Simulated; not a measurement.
# CsSnBr3: what the settings do to the optical spectrum

How far do the settings move the optical read-outs of CsSnBr3?

Program: an electronic-structure code. Level of theory: DFT, PBE, plane-wave PAW, default files, scalar-relativistic, independent-particle optical response without local fields. Results are calculated unless marked as measured.

### Step 1. Starting point

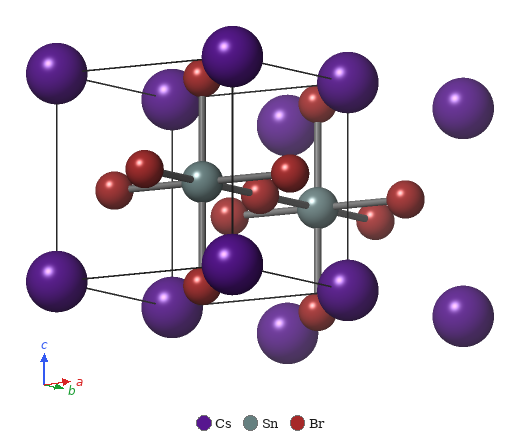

Start, viewed from a free direction; caesium purple, tin teal, bromine red. 1×2×1 cells are drawn. Some periodic images of atoms are drawn too.

### Step 2. Spectrum

The spectrum is a sum over vertical transitions between filled and empty bands at the fixed density, so many empty bands are needed.

Input file input.yaml:

```yaml
crystal:
  lattice:
    - [5.83900561, 0.0, 0.0]
    - [0.0, 5.83900561, 0.0]
    - [0.0, 0.0, 5.83900561]
  atoms:
    - { symbol: Cs, position: [0.0, 0.0, 0.0] }
    - { symbol: Sn, position: [0.5, 0.5, 0.5] }
    - { symbol: Br, position: [0.0, 0.5, 0.5] }
    - { symbol: Br, position: [0.5, 0.5, 0.0] }
    - { symbol: Br, position: [0.5, 0.0, 0.5] }
kpoints:
  mp_grid: { grid: [4, 4, 4] }
scf:
  occupations: { method: fixed }
hamiltonian:
  xc: pbe
  pseudopotentials: { kind: paw }
output:
  optics:
    e_range: [0, 14]
    de: 0.05
    sigma: 0.1
    nscf_kmesh: { grid: [4, 4, 4] }
    bands: { spectra_wanted_up_to: 14 }
```

Launch:

```
dft run input.yaml --threads 4 --pin off --max-ram 8192MiB --backend cpu --events-out ev --progress --plain --runs-dir out
```

Numbers of over 12 decimals in the logs are rounded to 6 here.

Output:

```text
[...]
Crystal: 5 atoms, lattice volume = 199.075 Å³
Basis set: ecut = 420 eV, 3887 PW (Γ)
Bands: 27, of which v1, the nominal top of the filled ones, is band 22 counted from 1 (21 counted from 0)
[...]
Space group: Pm-3m (ITA 221), of the structure as read, at distance tolerance 5.8e-5 Å
k-points: 10 of 64
[...]
preconditioner: auto → Resta (q_TF=auto, 2.121 Å⁻¹)  ε∞=3.7  [insulator: Δε(μ)=0.518 eV  Ē_g=8.236 eV  n_scr=26 (ndim 8)  ℏωp=13.4 eV  f_vac=0.047  ε∞_Penn≈3.7]
[...]
SCF 1 converged in 9 iterations: F = -20050.675788 eV  dr2 = 2.88e-12
[...]
SCF converged after 9 iterations
Free energy (F): -20050.675788 eV
[...]
Fermi energy:    4.542357 eV
[...]
(head of the table of spectra)
# eps_inf(xx yy zz) = 7.297240 7.297240 7.297240
# eps_inf_bands = all
# eps_inf_summed_bands(xx yy zz) = 7.257743 7.257743 7.257743
# eps_inf_completed(xx yy zz) = 7.297240 7.297240 7.297240
# k_sum = mesh_cells
# eps2_relative_error = 0.0041
# eps_inf_relative_error = 0.0101
# f_sum_n_eff(xx yy zz) = 34.510557 34.510557 34.510557 of n_electrons = 44.000000
# f_sum_n_eff_momentum_only(xx yy zz) = 31.974354 31.974354 31.974354
# n_bands = 81
# n_bands_set_by = photon_energy
# valid_up_to_ev = 21.019606
# evaluated_top_ev = 44.850000
# all_electron_strengths = true
# band_completion = completed
# lanczos_steps = 6
# wanted_up_to_ev = 14.000000
# change_inside_cells = 0.0002 (estimated)
```

Elapsed: 28 s, on 4 threads of Intel Xeon at 2.50GHz (Skylake/Cascade Lake), shared host; peak memory 1.1 GiB.

Read-outs, printed or worked out from the files:

```
electronic dielectric constant ε∞, mean over x, y and z (by symmetry where fewer were run)                                                          : 7.297
absorption onset, first axis (α over 10⁴ cm⁻¹, or the direct gap if that lies higher)                                                               : 0.5849 eV
main peak of Im epsilon, first axis                                                                                                                 : 2.075 eV
photocurrent from vertical transitions in a film 500 nm thick on a perfect mirror (two passes), AM1.5G, no front reflection, all carriers collected : 62.91 mA/cm²
least direct gap on the mesh                                                                                                                        : 0.4967 eV
bands summed                                                                                                                                        : 81
spectra valid up to                                                                                                                                 : 21.02 eV
program's estimate of the k-sum error in Im epsilon                                                                                                 : 0.41 %
electrons in the f-sum                                                                                                                              : 34.51
```

The Im ε, any direction has structure finer than the step of the table below, so its rows give means over 1 eV, whole bins alone (the curve runs from 0 to 14 eV). Peaks (eV: height): 2.0: 5.86, 4.3: 4.05, 7.2: 4.71, 9.7: 3.52, 13.6: 3.25.

The Im ε, any direction by photon energy; means over each step:

```csv
photon energy (eV),"Im ε, any direction"
1,1.90
2,4.70
3,4.69
4,3.33
5,2.49
6,2.07
7,3.44
8,2.68
9,2.16
10,2.81
11,1.84
12,1.43
13,2.06
```

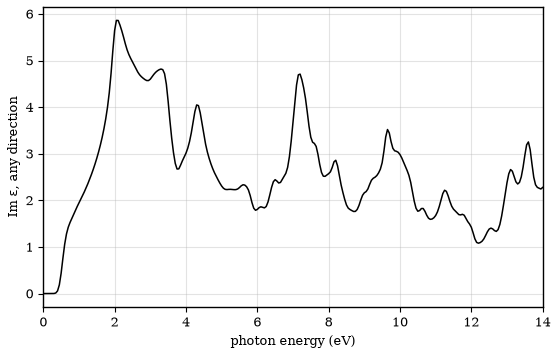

Im ε, any direction, plotted against photon energy.

### Step 3. Scissors of 0.4 eV

A scissors shift moves all empty bands up rigidly, as a cheap stand-in for the quasiparticle correction.

Edit input.yaml of step 2 so:

```diff
@@ -23,2 +23,3 @@
     sigma: 0.1
+    scissors: 0.4
     nscf_kmesh: { grid: [4, 4, 4] }
```

Output:

```text
[...]
Crystal: 5 atoms, lattice volume = 199.075 Å³
Basis set: ecut = 420 eV, 3887 PW (Γ)
Bands: 27, of which v1, the nominal top of the filled ones, is band 22 counted from 1 (21 counted from 0)
[...]
k-points: 10 of 64
[...]
SCF 1 converged in 9 iterations: F = -20050.675788 eV  dr2 = 2.88e-12
[...]
SCF converged after 9 iterations
Free energy (F): -20050.675788 eV
[...]
Fermi energy:    4.542357 eV
[...]
(head of the table of spectra)
# eps_inf(xx yy zz) = 6.414567 6.414567 6.414567
# eps_inf_bands = all
# eps_inf_summed_bands(xx yy zz) = 6.373135 6.373135 6.373135
# eps_inf_completed(xx yy zz) = 6.414567 6.414567 6.414567
# k_sum = mesh_cells
# eps2_relative_error = 0.0040
# eps_inf_relative_error = 0.0082
# f_sum_n_eff(xx yy zz) = 34.223097 34.223097 34.223097 of n_electrons = 44.000000
# f_sum_n_eff_momentum_only(xx yy zz) = 31.774272 31.774272 31.774272
# n_bands = 79
# n_bands_set_by = photon_energy
# valid_up_to_ev = 21.359063
# evaluated_top_ev = 44.550000
# all_electron_strengths = true
# band_completion = completed
# lanczos_steps = 6
# wanted_up_to_ev = 14.000000
# change_inside_cells = 0.0002 (estimated)
```

Run time: 27 s. Hardware: 4 threads; peak memory 1.1 GiB; 97 s of CPU time.

Read-outs, printed or worked out from the files:

- electronic dielectric constant ε∞, mean over x, y and z (by symmetry where fewer were run): 6.415
- absorption onset, first axis (α over 10⁴ cm⁻¹, or the direct gap if that lies higher): 0.9248 eV
- main peak of Im epsilon, first axis: 2.475 eV
- photocurrent from vertical transitions in a film 500 nm thick on a perfect mirror (two passes), AM1.5G, no front reflection, all carriers collected: 50.45 mA/cm²
- least direct gap on the mesh: 0.8967 eV
- bands summed: 79
- spectra valid up to: 21.36 eV
- program's estimate of the k-sum error in Im epsilon: 0.4 %
- electrons in the f-sum: 34.22

The Im ε has structure finer than the step of the table below, so its rows give means over 0.5 eV, whole bins alone (the curve runs from 0 to 14 eV). Peaks (eV: height): base run 2.05: 5.86, 4.30: 4.05, 7.20: 4.71, 9.65: 3.52, 13.60: 3.25; scissors of 0.4 eV 2.45: 5.86, 4.70: 4.05, 7.60: 4.71, 10.05: 3.52.

The runs together. Table of Im ε by photon energy; means over each step:

```csv
photon energy (eV),base run,scissors of 0.4 eV
0.5,0.597,7.9e-4
1.0,1.94,0.919
1.5,2.95,2.11
2.0,5.16,3.26
2.5,5.00,5.43
3.0,4.66,4.85
3.5,3.96,4.69
4.0,3.10,3.53
4.5,3.42,3.36
5.0,2.36,3.14
5.5,2.27,2.29
6.0,1.89,2.24
6.5,2.30,1.87
7.0,3.67,2.42
7.5,3.57,4.03
8.0,2.65,3.22
8.5,2.04,2.63
9.0,2.13,1.89
9.5,2.93,2.27
10.0,2.92,3.06
10.5,1.95,2.77
11.0,1.78,1.80
11.5,1.88,1.89
12.0,1.38,1.78
12.5,1.30,1.27
13.0,2.18,1.37
13.5,2.77,2.35
```

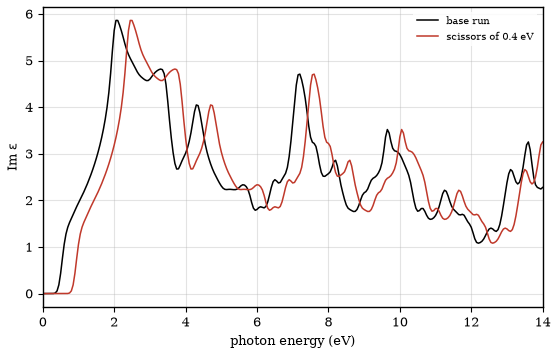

Im ε, plotted against photon energy.

ε∞ goes from 7.30 to 6.41, the least direct gap goes from 0.497 to 0.897 eV, the onset goes from 0.585 to 0.925 eV and the main peak goes from 2.07 to 2.47 eV, at about the same cost.

### Step 4. Scissors of 0.8 eV

The gap is opened by hand; the transitions move up and the static response falls.

Edit input.yaml of step 3 so:

```diff
@@ -23,3 +23,3 @@
     sigma: 0.1
-    scissors: 0.4
+    scissors: 0.8
     nscf_kmesh: { grid: [4, 4, 4] }
```

Output:

```text
[...]
Crystal: 5 atoms, lattice volume = 199.075 Å³
Basis set: ecut = 420 eV, 3887 PW (Γ)
Bands: 27, of which v1, the nominal top of the filled ones, is band 22 counted from 1 (21 counted from 0)
[...]
k-points: 10 of 64
[...]
SCF 1 converged in 9 iterations: F = -20050.675788 eV  dr2 = 2.88e-12
[...]
SCF converged after 9 iterations
Free energy (F): -20050.675788 eV
[...]
Fermi energy:    4.542357 eV
[...]
(head of the table of spectra)
# eps_inf(xx yy zz) = 5.822625 5.822625 5.822625
# eps_inf_bands = all
# eps_inf_summed_bands(xx yy zz) = 5.779354 5.779354 5.779354
# eps_inf_completed(xx yy zz) = 5.822625 5.822625 5.822625
# k_sum = mesh_cells
# eps2_relative_error = 0.0040
# eps_inf_relative_error = 0.0071
# f_sum_n_eff(xx yy zz) = 33.954035 33.954035 33.954035 of n_electrons = 44.000000
# f_sum_n_eff_momentum_only(xx yy zz) = 31.580079 31.580079 31.580079
# n_bands = 77
# n_bands_set_by = photon_energy
# valid_up_to_ev = 21.228144
# evaluated_top_ev = 44.650000
# all_electron_strengths = true
# band_completion = completed
# lanczos_steps = 7
# wanted_up_to_ev = 14.000000
# change_inside_cells = 0.0003 (estimated)
```

Elapsed: 29 s, on 4 threads; peak memory 1.1 GiB; 1.7 min of CPU time.

Read-outs, printed or worked out from the files:

* electronic dielectric constant ε∞, mean over x, y and z (by symmetry where fewer were run): 5.823
* absorption onset, first axis (α over 10⁴ cm⁻¹, or the direct gap if that lies higher): 1.297 eV
* main peak of Im epsilon, first axis: 2.875 eV
* photocurrent from vertical transitions in a film 500 nm thick on a perfect mirror (two passes), AM1.5G, no front reflection, all carriers collected: 35.21 mA/cm²
* least direct gap on the mesh: 1.297 eV
* bands summed: 77
* spectra valid up to: 21.23 eV
* electrons in the f-sum: 33.95

The Im ε has structure finer than the step of the table below, so its rows give means over 1 eV, whole bins alone (the curve runs from 0 to 14 eV). Peaks (eV: height): base run 2.0: 5.86, 4.3: 4.05, 7.2: 4.71, 9.7: 3.52, 13.6: 3.25; scissors of 0.8 eV 2.9: 5.86, 5.1: 4.05, 8.0: 4.71, 10.4: 3.52.

The runs together. Im ε against photon energy; means over each step:

```csv
photon energy (eV),base run,scissors of 0.8 eV
1,1.90,0.225
2,4.70,2.34
3,4.69,5.03
4,3.33,4.40
5,2.49,3.26
6,2.07,2.34
7,3.44,2.09
8,2.68,3.60
9,2.16,2.40
10,2.81,2.45
11,1.84,2.52
12,1.43,1.83
13,2.06,1.36
```

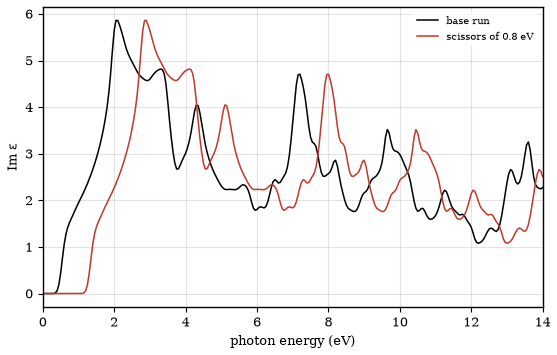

Im ε, plotted against photon energy.

ε∞ goes from 7.30 to 5.82, the least direct gap goes from 0.497 to 1.30 eV, the onset goes from 0.585 to 1.30 eV and the main peak goes from 2.07 to 2.87 eV, at about the same cost.

### Step 5. Scissors of 1.2 eV

Edit input.yaml of step 4 so:

```diff
@@ -23,3 +23,3 @@
     sigma: 0.1
-    scissors: 0.8
+    scissors: 1.2
     nscf_kmesh: { grid: [4, 4, 4] }
```

Output:

```text
[...]
Crystal: 5 atoms, lattice volume = 199.075 Å³
Basis set: ecut = 420 eV, 3887 PW (Γ)
Bands: 27, of which v1, the nominal top of the filled ones, is band 22 counted from 1 (21 counted from 0)
[...]
k-points: 10 of 64
[...]
SCF 1 converged in 9 iterations: F = -20050.675788 eV  dr2 = 2.88e-12
[...]
SCF converged after 9 iterations
Free energy (F): -20050.675788 eV
[...]
Fermi energy:    4.542357 eV
[...]
(head of the table of spectra)
# eps_inf(xx yy zz) = 5.380547 5.380547 5.380547
# eps_inf_bands = all
# eps_inf_summed_bands(xx yy zz) = 5.335627 5.335627 5.335627
# eps_inf_completed(xx yy zz) = 5.380547 5.380547 5.380547
# k_sum = mesh_cells
# eps2_relative_error = 0.0039
# eps_inf_relative_error = 0.0065
# f_sum_n_eff(xx yy zz) = 33.710029 33.710029 33.710029 of n_electrons = 44.000000
# f_sum_n_eff_momentum_only(xx yy zz) = 31.394066 31.394066 31.394066
# n_bands = 75
# n_bands_set_by = photon_energy
# valid_up_to_ev = 20.674139
# evaluated_top_ev = 44.950000
# all_electron_strengths = true
# band_completion = completed
# lanczos_steps = 7
# wanted_up_to_ev = 14.000000
# change_inside_cells = 0.0003 (estimated)
```

Elapsed: 26 s, on 4 threads; peak memory 1.2 GiB.

Read-outs, printed or worked out from the files:

- electronic dielectric constant ε∞, mean over x, y and z (by symmetry where fewer were run): 5.381
- absorption onset, first axis (α over 10⁴ cm⁻¹, or the direct gap if that lies higher): 1.697 eV
- main peak of Im epsilon, first axis: 3.275 eV
- photocurrent from vertical transitions in a film 500 nm thick on a perfect mirror (two passes), AM1.5G, no front reflection, all carriers collected: 22.19 mA/cm²
- least direct gap on the mesh: 1.697 eV
- bands summed: 75
- spectra valid up to: 20.67 eV
- program's estimate of the k-sum error in Im epsilon: 0.39 %
- electrons in the f-sum: 33.71

The Im ε has structure finer than the step of the table below, so its rows give means over 0.5 eV, whole bins alone (the curve runs from 0 to 14 eV). Peaks (eV: height): base run 2.05: 5.86, 4.30: 4.05, 7.20: 4.71, 9.65: 3.52, 13.60: 3.25; scissors of 1.2 eV 3.25: 5.86, 5.50: 4.05, 8.40: 4.71, 10.85: 3.52.

The runs together. Table of Im ε by photon energy; means over each step:

```csv
photon energy (eV),base run,scissors of 1.2 eV
0.5,0.597,0
1.0,1.94,0
1.5,2.95,0.107
2.0,5.16,1.56
2.5,5.00,2.48
3.0,4.66,4.22
3.5,3.96,5.39
4.0,3.10,4.67
4.5,3.42,4.62
5.0,2.36,2.95
5.5,2.27,3.65
6.0,1.89,2.64
6.5,2.30,2.24
7.0,3.67,2.07
7.5,3.57,2.08
8.0,2.65,2.81
8.5,2.04,4.16
9.0,2.13,2.78
9.5,2.93,2.43
10.0,2.92,1.91
10.5,1.95,2.52
11.0,1.78,3.18
11.5,1.88,2.32
12.0,1.38,1.70
12.5,1.30,1.99
13.0,2.18,1.61
13.5,2.77,1.20
```

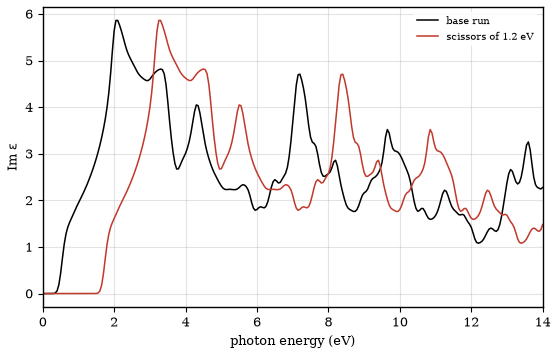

Im ε against photon energy.

ε∞ goes from 7.30 to 5.38, the least direct gap goes from 0.497 to 1.70 eV, the onset goes from 0.585 to 1.70 eV and the main peak goes from 2.07 to 3.27 eV, at about the same cost.

### Step 6. Scissors of 1.6 eV

Edit input.yaml of step 5 so:

```diff
@@ -23,3 +23,3 @@
     sigma: 0.1
-    scissors: 1.2
+    scissors: 1.6
     nscf_kmesh: { grid: [4, 4, 4] }
```

Output:

```text
[...]
Crystal: 5 atoms, lattice volume = 199.075 Å³
Basis set: ecut = 420 eV, 3887 PW (Γ)
Bands: 27, of which v1, the nominal top of the filled ones, is band 22 counted from 1 (21 counted from 0)
[...]
k-points: 10 of 64
[...]
SCF 1 converged in 9 iterations: F = -20050.675788 eV  dr2 = 2.88e-12
[...]
SCF converged after 9 iterations
Free energy (F): -20050.675788 eV
[...]
Fermi energy:    4.542357 eV
[...]
(head of the table of spectra)
# eps_inf(xx yy zz) = 5.031103 5.031103 5.031103
# eps_inf_bands = all
# eps_inf_summed_bands(xx yy zz) = 4.984411 4.984411 4.984411
# eps_inf_completed(xx yy zz) = 5.031103 5.031103 5.031103
# k_sum = mesh_cells
# eps2_relative_error = 0.0039
# eps_inf_relative_error = 0.0060
# f_sum_n_eff(xx yy zz) = 33.459903 33.459903 33.459903 of n_electrons = 44.000000
# f_sum_n_eff_momentum_only(xx yy zz) = 31.197351 31.197351 31.197351
# n_bands = 73
# n_bands_set_by = photon_energy
# valid_up_to_ev = 20.410803
# evaluated_top_ev = 44.550000
# all_electron_strengths = true
# band_completion = completed
# lanczos_steps = 7
# wanted_up_to_ev = 14.000000
# change_inside_cells = 0.0004 (estimated)
```

Run time: 26 s. Hardware: 4 threads; peak memory 1.1 GiB.

Numbers from this step:

| Property | Result |
| --- | --- |
| electronic dielectric constant ε∞, mean over x, y and z (by symmetry where fewer were run) | 5.031 |
| absorption onset, first axis (α over 10⁴ cm⁻¹, or the direct gap if that lies higher) | 2.097 eV |
| main peak of Im epsilon, first axis | 3.675 eV |
| photocurrent from vertical transitions in a film 500 nm thick on a perfect mirror (two passes), AM1.5G, no front reflection, all carriers collected | 12.39 mA/cm² |
| least direct gap on the mesh | 2.097 eV |
| bands summed | 73 |
| spectra valid up to | 20.41 eV |
| electrons in the f-sum | 33.46 |

The Im ε has structure finer than the step of the table below, so its rows give means over 1 eV, whole bins alone (the curve runs from 0 to 14 eV). Peaks (eV: height): base run 2.0: 5.86, 4.3: 4.05, 7.2: 4.71, 9.7: 3.52, 13.6: 3.25; scissors of 1.6 eV 3.6: 5.86, 5.9: 4.05, 8.8: 4.71, 11.2: 3.52.

The runs together. The Im ε by photon energy; means over each step:

```csv
photon energy (eV),base run,scissors of 1.6 eV
1,1.90,0
2,4.70,0.546
3,4.69,2.83
4,3.33,5.15
5,2.49,4.03
6,2.07,3.24
7,3.44,2.24
8,2.68,2.19
9,2.16,3.61
10,2.81,2.23
11,1.84,2.72
12,1.43,2.21
13,2.06,1.83
```

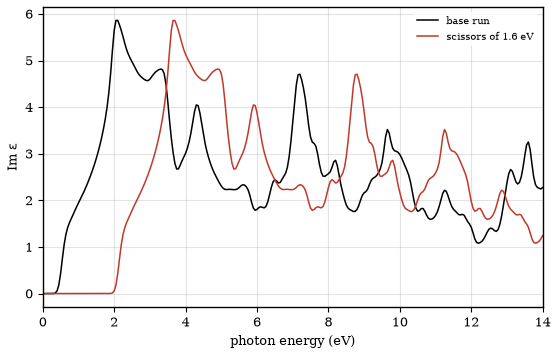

Im ε against photon energy.

ε∞ goes from 7.30 to 5.03, the least direct gap goes from 0.497 to 2.10 eV, the onset goes from 0.585 to 2.10 eV and the main peak goes from 2.07 to 3.67 eV, at about the same cost.

(Part 1 of 2 ends here.)

[Logs are printed without paths, hosts, clocks, repeated set-up lines and the standing remarks that a program may print on its own settings, such as how far it seeks lower states.]

[Hosts, paths, dates, database ids (printed as entryN), source tags and the programs' standing remarks are cut or masked in the printed files.]
